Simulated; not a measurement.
**Geometry relaxation of Ga3As3H (part 1 of 3)**

The run: geometry relaxation of Ga3As3H (slab, 7 atoms in the cell). Method and program: DFT PBE, scalar-relativistic, plane waves, PAW, PAW set soft_1, spin-polarised.

The structure derives from an entry of the Crystallography Open Database. The input holds or restrains some coordinates. Forces given for the steps count only the free coordinates.

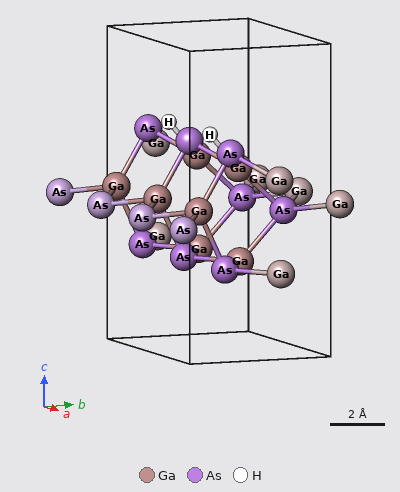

Fig. 1: The starting structure (ball-and-stick view of the 2 × 1 repeat of the cell, with the vacuum cut short, seen slightly off an axis; neighbours outside the cell are drawn fainter). An atom can appear more than once, as a periodic image.

## Input
```yaml
crystal:
  lattice:
    - [4.0629609257, 0.0, 0.0]
    - [0.0, 5.7458944445, 0.0]
    - [0.0, 0.0, 19.892442258]
  atoms:
    - { symbol: Ga, position: [0.5, 0.5, 0.201081393] }
    - { symbol: As, position: [0.0, 0.25, 0.201081393] }
    - { symbol: Ga, position: [0.0, 0.0635978709, 0.3146195193] }
    - { symbol: As, position: [0.5, 0.8095619862, 0.2945554352] }
    - { symbol: Ga, position: [0.5, 0.4877934284, 0.3796180935] }
    - { symbol: As, position: [0.0, 0.2894090607, 0.421890995] }
    - { symbol: H, position: [0.5, 0.2894090607, 0.4461093063], spin: 1.0 }
basis:
  ecutwfc: 420
kpoints:
  mp_grid: { grid: [7, 5, 1] }
hamiltonian:
  xc: pbe
  pseudopotentials: { kind: paw, paw: { folder: soft_1 } }
scf:
  occupations: { method: gaussian, width: 0.05 }
output:
  forces: true
  eigenvalues: true
  populations: true
  write_density: true
  write_potential: true
  elf: true
  volumetric_format: npy
magnetization:
  spin_polarized: true
relax:
  adjacent_minimum: "off"
  f_tol: 0.025
  max_steps: 16
  constraints: [{ sites: [0, 1, 2, 3, 4, 5] }, { sites: [6], fix: xy }]
efield:
  axis: 3
  dipole_correction: true
  ramp_width: 0.04
```

Run on 4 threads of Arm Neoverse V1, 24 GiB of memory available, shared host.

Launch command:
```bash
dft run input.yaml --threads 4 --pin off --max-ram 12288MiB --backend cpu --events-out ev --progress --plain --runs-dir out
```

## The program's output
```
Engine: dft, aarch64-unknown-linux-gnu
Pseudopotentials: kind: paw
Pseudopotential: Ga, paw, valence charge 13, recommended cutoff 420 eV (normal), [file]
Pseudopotential: As, paw, valence charge 15, recommended cutoff 420 eV (normal), [file]
Pseudopotential: H, paw, valence charge 1, recommended cutoff 420 eV (normal), [file]
Functional definition: PBE
  parameter kappa = 0.804
  parameter beta = 0.06672455060314922
  exchange = pbe_x(kappa = kappa, mu = beta*pi^2/3)
  correlation = pbe_c(beta = beta)
Crystal: 7 atoms, lattice volume = 464.396 Å³
Basis set: ecut = 420 eV, 9113 PW (Γ), exchange–correlation on 60×80×270 points (8 copies of the dense FFT grid, shifted against one another)
Bands: 52, of which v1, the nominal top of the filled ones, is band 43 counted from 1 (42 counted from 0)
Symmetry: 2 space group operations
k-points: 12 of 35 (time reversal used)
Non-local potential: Ga, projectors of the file, l = 0: 2, l = 1: 2, l = 2: 3, l = 3: 1
Non-local potential: As, projectors of the file, l = 0: 2, l = 1: 2, l = 2: 3, l = 3: 1
Non-local potential: H, projectors of the file, l = 0: 2, l = 1: 1
PAW form: soft (Blöchl's): semilocal exchange-correlation on the pseudo side does not see the compensation charge
PAW one-centre angular grid: Ga, 590 points (default); XC on 64 Gauss nodes
PAW one-centre angular grid: As, 590 points (default); XC on 64 Gauss nodes
PAW one-centre angular grid: H, 110 points (default); XC on 64 Gauss nodes
Initial density: superposition of atomic densities (neutral atoms: chi_scale 0, normalization atom)
Starting moments: Σ|m| = 1 μB on 1 of 7 sites
Initial wavefunctions: pseudopotential atomic-orbital guess
Functional: x = pbe(κ = 0.804, μ = 0.2195149727645171), c = pbe(β = 0.06672455060314922)
SCF iter   1: F=—  HF=-25931.910597 eV  |F-HF|=—  |Δ(HF+E_count)|=         —  Δρ=1.22e-2 (↑1.02e-2 ↓1.22e-2)  dr2=2.93e0  dr2_m=1.11e-1  M=0.429 μB ∫|m|=0.492 μB  β_m=0.30  ethr=3.10e-3  p=-0.000 e·Å  D=-1.25e-6 V/Å  ΔV_dip=0.00 eV  dr2_dipole=8.56e-4  V_vac-E_F(+/−)=5.40/5.40 eV  ⟨swp⟩=7.2  Hψ=5238  notcnv=0  defer=2
efield: sawtooth ramp at fractional position 0.8036 (placed from the atoms, in the widest stretch of the axis that holds none; the zero of the levels goes with the place), width 0.0400; the density the first Hamiltonian is built on has a dipole p = -0.000 e·Å; the dipole correction subtracts the counter field D = -1.25e-6 V/Å, which shifts the + side's vacuum level by +0.00 eV against the − side's; the planar-averaged density in the ramp window peaks in size at 1.8e-6 e/Å³
preconditioner: auto → Resta (q_TF=auto, 2.056 Å⁻¹)  ε∞=1.9  [insulator: Δε(μ)=0.109 eV  Ē_g=13.424 eV  σ=0.050 eV  W_gap=0.74  n_scr=72 (ndim 8)  ℏωp=12.8 eV  f_vac=0.619  D(μ)=1.18/eV (n_scr^D=4)  ε∞_Penn≈1.9  vacuum switching on, ρ_ref=1.3e-2 e/Å³]
spin=Collinear: Resta preconditioning applied to the charge; magnetization (m = ρ↑ − ρ↓) channel mixes plain (no charge-response kernel on spin).
SCF iter   2: F=—  HF=-25931.594414 eV  |F-HF|=—  |Δ(HF+E_count)|=   3.16e-1  Δρ=9.24e-3 (↑6.97e-3 ↓9.24e-3)  dr2=9.41e-1  dr2_m=8.74e-2  M=0.429 μB ∫|m|=0.470 μB  β_m=0.30  ethr=3.10e-3  p=-0.015 e·Å  D=-5.82e-3 V/Å  ΔV_dip=0.12 eV  dr2_dipole=2.37e-6  V_vac-E_F(+/−)=5.15/5.04 eV  ⟨swp⟩=3.0  Hψ=1745  notcnv=0  defer=95  κ⁻¹=1.0e0(r=1)
SCF iter   3: F=—  HF=-25931.555953 eV  |F-HF|=—  |Δ(HF+E_count)|=   3.85e-2  Δρ=5.66e-3 (↑4.63e-3 ↓5.66e-3)  dr2=1.47e-1  dr2_m=7.39e-2  M=0.321 μB ∫|m|=0.368 μB  β_m=0.30  ethr=1.11e-3  p=-0.019 e·Å  D=-7.42e-3 V/Å  ΔV_dip=0.15 eV  dr2_dipole=8.80e-3  V_vac-E_F(+/−)=4.79/4.64 eV  ⟨swp⟩=3.0  Hψ=1640  notcnv=0  defer=95  κ⁻¹=5.6e-2(r=2)
SCF iter   4: F=—  HF=-25931.626899 eV  |F-HF|=—  |Δ(HF+E_count)|=   7.09e-2  Δρ=4.19e-3 (↑3.09e-3 ↓4.19e-3)  dr2=1.48e-1  dr2_m=4.41e-2  M=0.382 μB ∫|m|=0.412 μB  β_m=0.30  ethr=1.73e-4  p=0.035 e·Å  D=1.37e-2 V/Å  ΔV_dip=-0.27 eV  dr2_dipole=4.16e-2  V_vac-E_F(+/−)=4.46/4.73 eV  ⟨swp⟩=3.1  Hψ=1711  notcnv=0  defer=95  κ⁻¹=5.2e-2(r=3)
SCF iter   5: F=—  HF=-25931.660311 eV  |F-HF|=—  |Δ(HF+E_count)|=   3.34e-2  Δρ=3.09e-3 (↑3.05e-3 ↓3.09e-3)  dr2=1.43e-2  dr2_m=3.66e-2  M=0.230 μB ∫|m|=0.276 μB  β_m=0.30  ethr=1.73e-4  p=0.010 e·Å  D=3.71e-3 V/Å  ΔV_dip=-0.07 eV  dr2_dipole=7.65e-4  V_vac-E_F(+/−)=4.43/4.51 eV  ⟨swp⟩=2.2  Hψ=1535  notcnv=0  defer=98  κ⁻¹=5.0e-3(r=4)
SCF iter   6: F=—  HF=-25931.690184 eV  |F-HF|=—  |Δ(HF+E_count)|=   2.99e-2  Δρ=2.49e-3 (↑2.49e-3 ↓2.34e-3)  dr2=2.69e-3  dr2_m=2.42e-2  M=0.209 μB ∫|m|=0.250 μB  β_m=0.30  ethr=1.68e-5  p=0.015 e·Å  D=5.92e-3 V/Å  ΔV_dip=-0.12 eV  dr2_dipole=2.27e-5  V_vac-E_F(+/−)=4.35/4.47 eV  ⟨swp⟩=2.0  Hψ=1542  notcnv=0  defer=98  κ⁻¹=9.8e-4(r=5)
SCF iter   7: F=—  HF=-25931.708558 eV  |F-HF|=—  |Δ(HF+E_count)|=   1.84e-2  Δρ=1.92e-3 (↑1.92e-3 ↓1.91e-3)  dr2=3.11e-4  dr2_m=1.55e-2  M=0.199 μB ∫|m|=0.233 μB  β_m=0.30  ethr=3.16e-6  p=0.014 e·Å  D=5.55e-3 V/Å  ΔV_dip=-0.11 eV  dr2_dipole=9.40e-7  V_vac-E_F(+/−)=4.34/4.45 eV  ⟨swp⟩=2.2  Hψ=1979  notcnv=0  defer=98  κ⁻¹=8.7e-5(r=6)
SCF iter   8: F=—  HF=-25931.720321 eV  |F-HF|=—  |Δ(HF+E_count)|=   1.18e-2  Δρ=1.60e-3 (↑1.60e-3 ↓1.56e-3)  dr2=5.57e-4  dr2_m=1.06e-2  M=0.172 μB ∫|m|=0.207 μB  β_m=0.67  ethr=3.66e-7  p=0.013 e·Å  D=5.19e-3 V/Å  ΔV_dip=-0.10 eV  dr2_dipole=1.19e-4  V_vac-E_F(+/−)=4.33/4.44 eV  ⟨swp⟩=3.0  Hψ=1991  notcnv=0  defer=98
Mixer restart at iter 8: flushing history
spin-set hold released at iteration 8 (site moments contracting): the magnetisation degrees of freedom join the quasi-Newton model from the next iteration; the mixer history was flushed
SCF iter   9: F=—  HF=-25931.734773 eV  |F-HF|=—  |Δ(HF+E_count)|=   1.45e-2  Δρ=9.11e-4 (↑8.96e-4 ↓9.11e-4)  dr2=2.92e-4  dr2_m=3.42e-3  M=0.149 μB ∫|m|=0.179 μB  β_m=1.20  ethr=3.66e-7  p=0.017 e·Å  D=6.80e-3 V/Å  ΔV_dip=-0.14 eV  dr2_dipole=1.07e-5  V_vac-E_F(+/−)=4.30/4.43 eV  ⟨swp⟩=3.0  Hψ=2093  notcnv=0  defer=98  κ⁻¹=1.0e0(r=1)
density mixer auto → broyden: no gap read (density of states about μ 0.44 of a free-electron gas's, 72 screened modes)
SCF iter  10: F=—  HF=-25931.741377 eV  |F-HF|=—  |Δ(HF+E_count)|=   6.60e-3  Δρ=1.05e-4 (↑8.60e-5 ↓1.05e-4)  dr2=2.23e-4  dr2_m=1.90e-5  M=0.141 μB ∫|m|=0.153 μB  β_m=1.20  ethr=3.44e-7  p=0.015 e·Å  D=5.81e-3 V/Å  ΔV_dip=-0.12 eV  dr2_dipole=3.88e-5  V_vac-E_F(+/−)=4.27/4.38 eV  ⟨swp⟩=3.4  Hψ=2223  notcnv=0  defer=98  κ⁻¹=2.0e-1(r=2)
SCF iter  11: F=—  HF=-25931.741736 eV  |F-HF|=—  |Δ(HF+E_count)|=   3.59e-4  Δρ=5.25e-5 (↑5.25e-5 ↓5.20e-5)  dr2=9.55e-5  dr2_m=9.15e-7  M=0.141 μB ∫|m|=0.151 μB  β_m=1.20  ethr=2.62e-7  p=0.017 e·Å  D=6.50e-3 V/Å  ΔV_dip=-0.13 eV  dr2_dipole=2.95e-5  V_vac-E_F(+/−)=4.27/4.40 eV  ⟨swp⟩=2.0  Hψ=1523  notcnv=0  defer=98  κ⁻¹=1.6e-2(r=3)
SCF iter  12: F=—  HF=-25931.741984 eV  |F-HF|=—  |Δ(HF+E_count)|=   2.47e-4  Δρ=3.66e-5 (↑3.66e-5 ↓3.26e-5)  dr2=3.56e-5  dr2_m=8.39e-7  M=0.141 μB ∫|m|=0.150 μB  β_m=1.20  ethr=1.12e-7  p=0.015 e·Å  D=5.84e-3 V/Å  ΔV_dip=-0.12 eV  dr2_dipole=6.53e-6  V_vac-E_F(+/−)=4.27/4.39 eV  ⟨swp⟩=2.0  Hψ=1338  notcnv=0  defer=98  κ⁻¹=2.8e-3(r=4)
SCF iter  13: F=—  HF=-25931.742103 eV  |F-HF|=—  |Δ(HF+E_count)|=   1.20e-4  Δρ=1.75e-5 (↑1.75e-5 ↓1.75e-5)  dr2=4.67e-6  dr2_m=8.65e-8  M=0.140 μB ∫|m|=0.149 μB  β_m=1.20  ethr=1.84e-8  p=0.015 e·Å  D=5.92e-3 V/Å  ΔV_dip=-0.12 eV  dr2_dipole=1.69e-7  V_vac-E_F(+/−)=4.27/4.39 eV  ⟨swp⟩=20.3  Hψ=11821  notcnv=0  κ⁻¹=5.7e-4(r=5)
SCF iter  14: F=—  HF=-25931.742147 eV  |F-HF|=—  |Δ(HF+E_count)|=   4.35e-5  Δρ=6.27e-6 (↑6.04e-6 ↓6.27e-6)  dr2=5.11e-7  dr2_m=1.62e-8  M=0.140 μB ∫|m|=0.149 μB  β_m=1.20  ethr=5.50e-9  p=0.015 e·Å  D=5.90e-3 V/Å  ΔV_dip=-0.12 eV  dr2_dipole=3.66e-9  V_vac-E_F(+/−)=4.27/4.39 eV  ⟨swp⟩=13.9  Hψ=9501  notcnv=0  κ⁻¹=8.3e-5(r=6)
SCF iter  15: F=-25931.742148 eV  HF=-25931.742148 eV  |F-HF|=2.61e-8  |Δ(HF+E_count)|=   1.43e-6  Δρ=2.97e-6 (↑2.97e-6 ↓2.85e-6)  dr2=1.94e-7  dr2_m=6.17e-9  M=0.140 μB ∫|m|=0.149 μB  ethr=6.01e-10  p=0.015 e·Å  D=5.91e-3 V/Å  ΔV_dip=-0.12 eV  dr2_dipole=2.30e-8  V_vac-E_F(+/−)=4.27/4.39 eV  ⟨swp⟩=10.9  Hψ=8018  notcnv=0
SCF 1 converged in 15 iterations: F = -25931.742148 eV  dr2 = 1.94e-7
  greatest PAW one-centre occupation: 0.999 electrons in one spin orbital (limit 2), on the As atom at site 5 (counted from 0), in its partial waves of l = 2
relax step   1: F+E_penalty+E_count = -25931.74214829 eV  Δ(F+E_penalty+E_count) = +0.000e0 eV  max|allowed force component| = 2.364e-1 eV/Å  Δτ_max = 0.0000 Å  (15 SCF iters, dr2 threshold 1.56e-5 eV, accepted)
Initial density: handed on by an earlier stage of this run
Starting moments: Σ|m| = 1 μB on 1 of 7 sites; this step starts from the density that it was given
Initial wavefunctions: those handed on with the density
iter 1 solved again at ethr=2.27e-6 eV; its pass at ethr=3.10e-3 eV (dr2=1.93e-3 eV) is discarded
```
